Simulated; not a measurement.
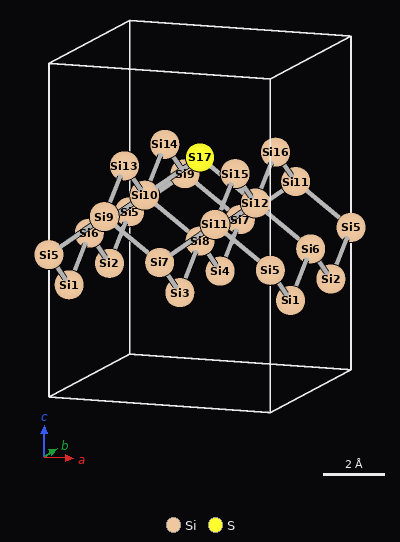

**Figure 1.** The starting structure (ball-and-stick view of the cell of the calculation, with the vacuum cut short, seen slightly off an axis; atoms are numbered from 1 in the order of the input). An atom can appear more than once, as a periodic image.

Geometry relaxation, with input and output: Si16S (part 1 of 3)

Si16S (slab, 17 atoms in the cell), computed with DFT PBE, scalar-relativistic, plane waves, PAW, PAW set soft_1, spin-polarised.

The structure derives from an entry of the Crystallography Open Database. The input holds or restrains some coordinates. Forces given for the steps count only the free coordinates. Figures and captions count atoms from 1; the log counts them from 0 in places.

**What the program printed**
```
Engine: dft, aarch64-unknown-linux-gnu
Pseudopotentials: kind: paw
Pseudopotential: Si, paw, valence charge 4, recommended cutoff 420 eV (normal), [file]
Pseudopotential: S, paw, valence charge 6, recommended cutoff 420 eV (normal), [file]
Functional definition: PBE
  parameter kappa = 0.804
  parameter beta = 0.06672455060314922
  exchange = pbe_x(kappa = kappa, mu = beta*pi^2/3)
  correlation = pbe_c(beta = beta)
Crystal: 17 atoms, lattice volume = 1173.383 Å³
Basis set: ecut = 420 eV, 22909 PW (Γ), exchange–correlation on 108×108×270 points (8 copies of the dense FFT grid, shifted against one another)
Bands: 53, of which v1, the nominal top of the filled ones, is band 35 counted from 1 (34 counted from 0)
Symmetry: 4 space group operations
k-points: 9 of 16
Non-local potential: Si, projectors of the file, l = 0: 2, l = 1: 2, l = 2: 1
Non-local potential: S, projectors of the file, l = 0: 2, l = 1: 2, l = 2: 1
PAW form: soft (Blöchl's): semilocal exchange-correlation on the pseudo side does not see the compensation charge
PAW one-centre angular grid: Si, 110 points (default); XC on 64 Gauss nodes
PAW one-centre angular grid: S, 110 points (default); XC on 64 Gauss nodes
Initial density: superposition of atomic densities (neutral atoms: chi_scale 0, normalization atom)
Starting moments: Σ|m| = 2 μB on 1 of 17 sites
Initial wavefunctions: pseudopotential atomic-orbital guess
Functional: x = pbe(κ = 0.804, μ = 0.2195149727645171), c = pbe(β = 0.06672455060314922)
SCF iter   1: F=—  HF=-11061.620468 eV  |F-HF|=—  |Δ(HF+E_count)|=         —  Δρ=1.23e-2 (↑1.23e-2 ↓1.23e-2)  dr2=9.19e0  dr2_m=4.53e-1  M=0.464 μB ∫|m|=0.699 μB  β_m=0.30  ethr=3.10e-3  p=0.000 e·Å  D=2.82e-8 V/Å  ΔV_dip=-0.00 eV  dr2_dipole=2.96e-3  V_vac-E_F(+/−)=6.08/6.08 eV  ⟨swp⟩=9.9  Hψ=6131  notcnv=0  defer=28
efield: sawtooth ramp at fractional position 0.7901 (placed from the atoms, in the widest stretch of the axis that holds none; the zero of the levels goes with the place), width 0.0400; the density the first Hamiltonian is built on has a dipole p = 0.000 e·Å; the dipole correction subtracts the counter field D = 2.82e-8 V/Å, which shifts the + side's vacuum level by -0.00 eV against the − side's; the planar-averaged density in the ramp window peaks in size at 2.0e-8 e/Å³
preconditioner: auto → LDOS  [metal: Δε(μ)=0.036 eV  Ē_g=6.842 eV  σ=0.050 eV  W_gap=0.37  n_scr=86 (ndim 8)  ℏωp=8.9 eV  f_vac=0.556  D(μ)=6.85/eV (n_scr^D=18)]
spin=Collinear: LDOS preconditioning applied to the charge; magnetization (m = ρ↑ − ρ↓) channel mixes plain (no charge-response kernel on spin).
SCF iter   2: F=—  HF=-11060.655325 eV  |F-HF|=—  |Δ(HF+E_count)|=   9.65e-1  Δρ=8.87e-3 (↑8.72e-3 ↓8.87e-3)  dr2=4.19e0  dr2_m=2.75e-1  M=0.342 μB ∫|m|=0.589 μB  β_m=0.30  ethr=3.10e-3  p=0.032 e·Å  D=4.91e-3 V/Å  ΔV_dip=-0.10 eV  dr2_dipole=6.31e-2  V_vac-E_F(+/−)=5.69/5.79 eV  ⟨swp⟩=3.5  Hψ=1489  notcnv=0  defer=124  κ⁻¹=1.0e0(r=1)
SCF iter   3: F=—  HF=-11059.970309 eV  |F-HF|=—  |Δ(HF+E_count)|=   6.85e-1  Δρ=4.39e-3 (↑4.25e-3 ↓4.39e-3)  dr2=3.22e-1  dr2_m=1.62e-1  M=0.303 μB ∫|m|=0.516 μB  β_m=0.30  ethr=3.10e-3  p=0.025 e·Å  D=3.79e-3 V/Å  ΔV_dip=-0.07 eV  dr2_dipole=5.27e-2  V_vac-E_F(+/−)=5.19/5.26 eV  ⟨swp⟩=3.1  Hψ=1578  notcnv=0  defer=124  κ⁻¹=3.1e-2(r=2)
SCF iter   4: F=—  HF=-11060.040512 eV  |F-HF|=—  |Δ(HF+E_count)|=   7.02e-2  Δρ=3.13e-3 (↑3.11e-3 ↓3.13e-3)  dr2=6.02e-2  dr2_m=9.72e-2  M=0.251 μB ∫|m|=0.437 μB  β_m=0.30  ethr=4.60e-4  p=-0.014 e·Å  D=-2.18e-3 V/Å  ΔV_dip=0.04 eV  dr2_dipole=4.36e-3  V_vac-E_F(+/−)=5.24/5.19 eV  ⟨swp⟩=2.9  Hψ=1379  notcnv=0  defer=175  κ⁻¹=4.8e-3(r=3)
SCF iter   5: F=—  HF=-11060.091806 eV  |F-HF|=—  |Δ(HF+E_count)|=   5.13e-2  Δρ=2.37e-3 (↑2.37e-3 ↓2.36e-3)  dr2=8.40e-3  dr2_m=5.87e-2  M=0.206 μB ∫|m|=0.371 μB  β_m=0.30  ethr=8.60e-5  p=-0.026 e·Å  D=-4.05e-3 V/Å  ΔV_dip=0.08 eV  dr2_dipole=7.43e-5  V_vac-E_F(+/−)=5.21/5.13 eV  ⟨swp⟩=2.4  Hψ=1332  notcnv=0  defer=184  κ⁻¹=4.5e-4(r=4)
SCF iter   6: F=—  HF=-11060.125544 eV  |F-HF|=—  |Δ(HF+E_count)|=   3.37e-2  Δρ=1.83e-3 (↑1.80e-3 ↓1.83e-3)  dr2=1.40e-3  dr2_m=3.54e-2  M=0.179 μB ∫|m|=0.319 μB  β_m=0.30  ethr=1.20e-5  p=-0.026 e·Å  D=-3.94e-3 V/Å  ΔV_dip=0.08 eV  dr2_dipole=7.29e-5  V_vac-E_F(+/−)=5.21/5.14 eV  ⟨swp⟩=2.0  Hψ=1429  notcnv=0  defer=184  κ⁻¹=2.9e-5(r=5)
SCF iter   7: F=—  HF=-11060.144045 eV  |F-HF|=—  |Δ(HF+E_count)|=   1.85e-2  Δρ=1.43e-3 (↑1.40e-3 ↓1.43e-3)  dr2=5.08e-4  dr2_m=2.15e-2  M=0.155 μB ∫|m|=0.274 μB  β_m=0.46  ethr=2.00e-6  p=-0.028 e·Å  D=-4.36e-3 V/Å  ΔV_dip=0.09 eV  dr2_dipole=2.56e-6  V_vac-E_F(+/−)=5.22/5.13 eV  ⟨swp⟩=2.1  Hψ=1492  notcnv=0  defer=184
Mixer restart at iter 7: flushing history
spin-set hold released at iteration 7 (site moments contracting): the magnetisation degrees of freedom join the quasi-Newton model from the next iteration; the mixer history was flushed
SCF iter   8: F=—  HF=-11060.160231 eV  |F-HF|=—  |Δ(HF+E_count)|=   1.62e-2  Δρ=9.64e-4 (↑9.28e-4 ↓9.64e-4)  dr2=3.55e-4  dr2_m=9.59e-3  M=0.125 μB ∫|m|=0.216 μB  β_m=0.61  ethr=7.26e-7  p=-0.028 e·Å  D=-4.36e-3 V/Å  ΔV_dip=0.09 eV  dr2_dipole=9.09e-9  V_vac-E_F(+/−)=5.22/5.13 eV  ⟨swp⟩=3.2  Hψ=1808  notcnv=0  defer=184
density mixer auto → msr1: a metal under ldos (density of states about μ 1.00 of a free-electron gas's, 86 screened modes)
SCF iter   9: F=—  HF=-11060.173081 eV  |F-HF|=—  |Δ(HF+E_count)|=   1.29e-2  Δρ=8.34e-5 (↑8.34e-5 ↓8.32e-5)  dr2=4.21e-5  dr2_m=6.90e-5  M=0.055 μB ∫|m|=0.080 μB  β_m=0.81  ethr=5.07e-7  p=-0.029 e·Å  D=-4.45e-3 V/Å  ΔV_dip=0.09 eV  dr2_dipole=7.13e-7  V_vac-E_F(+/−)=5.22/5.13 eV  ⟨swp⟩=3.7  Hψ=2116  notcnv=0  defer=184
SCF iter  10: F=—  HF=-11060.173277 eV  |F-HF|=—  |Δ(HF+E_count)|=   1.96e-4  Δρ=3.51e-5 (↑3.27e-5 ↓3.51e-5)  dr2=4.51e-5  dr2_m=9.94e-6  M=0.043 μB ∫|m|=0.055 μB  β_m=0.85  ethr=2.23e-8  p=-0.028 e·Å  D=-4.37e-3 V/Å  ΔV_dip=0.09 eV  dr2_dipole=7.45e-6  V_vac-E_F(+/−)=5.21/5.13 eV  ⟨swp⟩=24.1  Hψ=8160  notcnv=0
SCF iter  11: F=—  HF=-11060.173311 eV  |F-HF|=—  |Δ(HF+E_count)|=   3.36e-5  Δρ=1.82e-5 (↑1.82e-5 ↓1.75e-5)  dr2=2.24e-6  dr2_m=3.16e-6  M=0.035 μB ∫|m|=0.042 μB  β_m=0.93  ethr=2.23e-8  p=-0.029 e·Å  D=-4.46e-3 V/Å  ΔV_dip=0.09 eV  dr2_dipole=1.21e-7  V_vac-E_F(+/−)=5.22/5.13 eV  ⟨swp⟩=7.1  Hψ=4780  notcnv=0
SCF iter  12: F=—  HF=-11060.173327 eV  |F-HF|=—  |Δ(HF+E_count)|=   1.67e-5  Δρ=1.05e-5 (↑1.03e-5 ↓1.05e-5)  dr2=1.97e-6  dr2_m=1.08e-6  M=0.026 μB ∫|m|=0.030 μB  β_m=0.96  ethr=3.20e-9  p=-0.029 e·Å  D=-4.43e-3 V/Å  ΔV_dip=0.09 eV  dr2_dipole=4.56e-7  V_vac-E_F(+/−)=5.21/5.13 eV  ⟨swp⟩=7.2  Hψ=4081  notcnv=0
SCF iter  13: F=—  HF=-11060.173335 eV  |F-HF|=—  |Δ(HF+E_count)|=   7.29e-6  Δρ=7.13e-6 (↑7.13e-6 ↓6.72e-6)  dr2=3.49e-7  dr2_m=4.96e-7  M=0.018 μB ∫|m|=0.022 μB  β_m=0.98  ethr=2.81e-9  p=-0.029 e·Å  D=-4.46e-3 V/Å  ΔV_dip=0.09 eV  dr2_dipole=6.14e-8  V_vac-E_F(+/−)=5.22/5.13 eV  ⟨swp⟩=6.8  Hψ=3885  notcnv=0
SCF iter  14: F=—  HF=-11060.173339 eV  |F-HF|=—  |Δ(HF+E_count)|=   4.67e-6  Δρ=4.75e-6 (↑4.52e-6 ↓4.75e-6)  dr2=2.80e-7  dr2_m=2.10e-7  M=0.012 μB ∫|m|=0.014 μB  β_m=0.99  ethr=4.98e-10  p=-0.029 e·Å  D=-4.45e-3 V/Å  ΔV_dip=0.09 eV  dr2_dipole=1.13e-8  V_vac-E_F(+/−)=5.22/5.13 eV  ⟨swp⟩=6.3  Hψ=3787  notcnv=0
SCF iter  15: F=—  HF=-11060.173342 eV  |F-HF|=—  |Δ(HF+E_count)|=   2.87e-6  Δρ=2.51e-6 (↑2.28e-6 ↓2.51e-6)  dr2=2.99e-7  dr2_m=4.35e-8  M=0.005 μB ∫|m|=0.006 μB  β_m=0.90  ethr=4.00e-10  p=-0.029 e·Å  D=-4.46e-3 V/Å  ΔV_dip=0.09 eV  dr2_dipole=1.97e-8  V_vac-E_F(+/−)=5.22/5.13 eV  ⟨swp⟩=6.6  Hψ=3825  notcnv=0
SCF iter  16: F=-11060.173343 eV  HF=-11060.173343 eV  |F-HF|=6.88e-9  |Δ(HF+E_count)|=   6.03e-7  Δρ=8.69e-7 (↑8.69e-7 ↓8.40e-7)  dr2=2.82e-8  dr2_m=6.33e-9  M=0.001 μB ∫|m|=0.001 μB  ethr=4.00e-10  p=-0.029 e·Å  D=-4.45e-3 V/Å  ΔV_dip=0.09 eV  dr2_dipole=1.85e-10  V_vac-E_F(+/−)=5.22/5.13 eV  ⟨swp⟩=5.1  Hψ=3027  notcnv=0
WARN: the starting moments were not kept: the SCF closed with an absolute magnetisation of 1.4e-3 μB, where they sum to 2 μB in size (1 site). That is at most 0.1 of that sum. Measured as dr2_m measures the in/out step, that magnetisation stands 4.4e-8 eV from none, at or under the dr2_threshold of 1.6e-5 eV: it is no larger than a step whose dr2_m would equal this threshold. The system may hold no moment; this SCF shows only that its start led to no more than that. To try another start: raise the starting moments (crystal.atoms[].spin, magnetization.per_species, magnetization.initial_magnetization, or on a non-collinear deck that types none of these the spinor_matrix: blocks that start its atoms; where the total moment is fixed, keep their sum and leave initial_magnetization as it is; typed ones take the place of any that the run laid by itself, positive ones on a crystal's lanthanoids without a Hubbard term where scf.initial_density.shell_occupations: [] is typed) or, if the notice of its spin-set hold's release reads "site moments contracting" or "site moments show no strong build", lengthen the hold (scf.mixing.spin_hold: { on: { confirm: 4 } }). Each may lead to a state that holds a moment. A second SCF, from the converged charge density, with the starting moments and any scf.initial_density.shell_occupations laid on it anew, would have followed, and was not run: the deck does not ask for one (magnetization.retry_lost_moments is false, the default). To let it run, set magnetization.retry_lost_moments: true and run the deck again, where that key's refused combinations let it; where memory then withholds it, that run's warning says so.
SCF 1 converged in 16 iterations: F = -11060.173343 eV  dr2 = 2.82e-8
  greatest PAW one-centre occupation: 0.880 electrons in one spin orbital (limit 2), on the S atom at site 16 (counted from 0), in its partial waves of l = 0
relax step   1: F+E_penalty+E_count = -11060.17334284 eV  Δ(F+E_penalty+E_count) = +0.000e0 eV  max|allowed force component| = 1.167e0 eV/Å  Δτ_max = 0.0000 Å  (16 SCF iters, dr2 threshold 1.56e-5 eV, accepted)
Initial density: handed on by an earlier stage of this run
Starting moments: Σ|m| = 2 μB on 1 of 17 sites; this step starts from the density that it was given
Initial wavefunctions: those handed on with the density
iter 1 solved again at ethr=3.27e-5 eV; its pass at ethr=3.10e-3 eV (dr2=2.29e-2 eV) is discarded
SCF iter   1: F=—  HF=-11060.266117 eV  |F-HF|=—  |Δ(HF+E_count)|=         —  Δρ=1.37e-3 (↑1.15e-3 ↓1.37e-3)  dr2=2.79e-2  dr2_m=1.37e-2  M=0.007 μB ∫|m|=0.083 μB  β_m=0.30  ethr=3.27e-5  p=-0.029 e·Å  D=-4.45e-3 V/Å  ΔV_dip=0.09 eV  dr2_dipole=2.46e-3  V_vac-E_F(+/−)=5.22/5.13 eV  ⟨swp⟩=2.3  Hψ=3553  notcnv=0  defer=180
efield: sawtooth ramp at fractional position 0.7901 (handed on by an earlier solve), width 0.0400; the density the first Hamiltonian is built on has a dipole p = -0.029 e·Å; the dipole correction subtracts the counter field D = -4.45e-3 V/Å, which shifts the + side's vacuum level by +0.09 eV against the − side's; the planar-averaged density in the ramp window peaks in size at 3.6e-8 e/Å³
preconditioner: auto → LDOS  [metal: Δε(μ)=0.029 eV  Ē_g=6.637 eV  σ=0.050 eV  W_gap=0.30  n_scr=86 (ndim 8)  ℏωp=8.9 eV  f_vac=0.569  D(μ)=11.24/eV (n_scr^D=56)]
spin=Collinear: LDOS preconditioning applied to the charge; magnetization (m = ρ↑ − ρ↓) channel mixes plain (no charge-response kernel on spin).
SCF iter   2: F=—  HF=-11060.275610 eV  |F-HF|=—  |Δ(HF+E_count)|=   9.49e-3  Δρ=9.98e-4 (↑8.59e-4 ↓9.98e-4)  dr2=1.51e-2  dr2_m=7.53e-3  M=0.006 μB ∫|m|=0.069 μB  β_m=0.65  ethr=3.27e-5  p=-0.030 e·Å  D=-4.65e-3 V/Å  ΔV_dip=0.09 eV  dr2_dipole=1.34e-3  V_vac-E_F(+/−)=5.22/5.13 eV  ⟨swp⟩=1.3  Hψ=833  notcnv=0  defer=180
density mixer auto → msr1: a metal under ldos (density of states about μ 1.01 of a free-electron gas's, 86 screened modes)
SCF iter   3: F=—  HF=-11060.288908 eV  |F-HF|=—  |Δ(HF+E_count)|=   1.33e-2  Δρ=1.37e-4 (↑1.37e-4 ↓1.36e-4)  dr2=7.52e-4  dr2_m=1.34e-4  M=0.002 μB ∫|m|=0.017 μB  β_m=0.76  ethr=2.15e-5  p=-0.033 e·Å  D=-5.02e-3 V/Å  ΔV_dip=0.10 eV  dr2_dipole=5.76e-5  V_vac-E_F(+/−)=5.22/5.12 eV  ⟨swp⟩=2.1  Hψ=1485  notcnv=0  defer=180
SCF iter   4: F=—  HF=-11060.289104 eV  |F-HF|=—  |Δ(HF+E_count)|=   1.97e-4  Δρ=4.48e-5 (↑3.27e-5 ↓4.48e-5)  dr2=7.92e-5  dr2_m=7.50e-6  M=0.000 μB ∫|m|=0.005 μB  β_m=0.80  ethr=1.07e-6  p=-0.032 e·Å  D=-4.96e-3 V/Å  ΔV_dip=0.10 eV  dr2_dipole=4.23e-6  V_vac-E_F(+/−)=5.22/5.12 eV  ⟨swp⟩=2.3  Hψ=1409  notcnv=0  defer=180
iter 5 did not close the SCF: its close was put off for a magnetic moment that had not settled (scf_convergence_deferred on its scf_iter line)
SCF iter   5: F=-11060.289090 eV  HF=-11060.289112 eV  |F-HF|=2.13e-5  |Δ(HF+E_count)|=   7.21e-6  Δρ=1.78e-5 (↑1.28e-5 ↓1.78e-5)  dr2=2.64e-5  dr2_m=8.68e-7  M=-0.000 μB ∫|m|=0.003 μB  β_m=0.73  ethr=1.13e-7  p=-0.032 e·Å  D=-4.95e-3 V/Å  ΔV_dip=0.10 eV  dr2_dipole=1.49e-6  V_vac-E_F(+/−)=5.22/5.12 eV  ⟨swp⟩=18.4  Hψ=6338  notcnv=0
iter 6 did not close the SCF: its close was put off for a magnetic moment that had not settled (scf_convergence_deferred on its scf_iter line)
SCF iter   6: F=-11060.289108 eV  HF=-11060.289110 eV  |F-HF|=1.74e-6  |Δ(HF+E_count)|=   1.97e-6  Δρ=6.57e-6 (↑6.57e-6 ↓5.97e-6)  dr2=2.88e-6  dr2_m=1.91e-7  M=-0.001 μB ∫|m|=0.002 μB  β_m=0.76  ethr=3.77e-8  p=-0.032 e·Å  D=-4.95e-3 V/Å  ΔV_dip=0.10 eV  dr2_dipole=3.11e-7  V_vac-E_F(+/−)=5.22/5.12 eV  ⟨swp⟩=5.5  Hψ=3916  notcnv=0
SCF iter   7: F=-11060.289110 eV  HF=-11060.289110 eV  |F-HF|=1.63e-7  |Δ(HF+E_count)|=   5.69e-7  Δρ=2.72e-6 (↑2.02e-6 ↓2.72e-6)  dr2=4.30e-7  dr2_m=2.83e-8  M=-0.001 μB ∫|m|=0.001 μB  ethr=4.11e-9  p=-0.032 e·Å  D=-4.96e-3 V/Å  ΔV_dip=0.10 eV  dr2_dipole=9.62e-9  V_vac-E_F(+/−)=5.22/5.12 eV  ⟨swp⟩=2.8  Hψ=2798  notcnv=0
the starting moments were not kept: the SCF closed with an absolute magnetisation of 1.0e-3 μB, where they sum to 2 μB in size (1 site). That is at most 0.1 of that sum. Measured as dr2_m measures the in/out step, that magnetisation stands 1.9e-8 eV from none, at or under the dr2_threshold of 8.5e-5 eV: it is no larger than a step whose dr2_m would equal this threshold.
SCF 2 converged in 7 iterations: F = -11060.289110 eV  dr2 = 4.30e-7
[... from here on the iterations of each SCF are left out, up to the last one ...]
```

Timing: the PBE relaxation behind this (17 atoms in its input) took 3.5 min of wall time on 4 threads of Arm Neoverse V1, with a peak memory of 2.1 GiB. Command: `dft run input.yaml --threads 4 --pin off --max-ram 12288MiB --backend cpu --events-out ev --progress --plain --runs-dir out`. The host was shared, so the time is rough. The program was a development build.
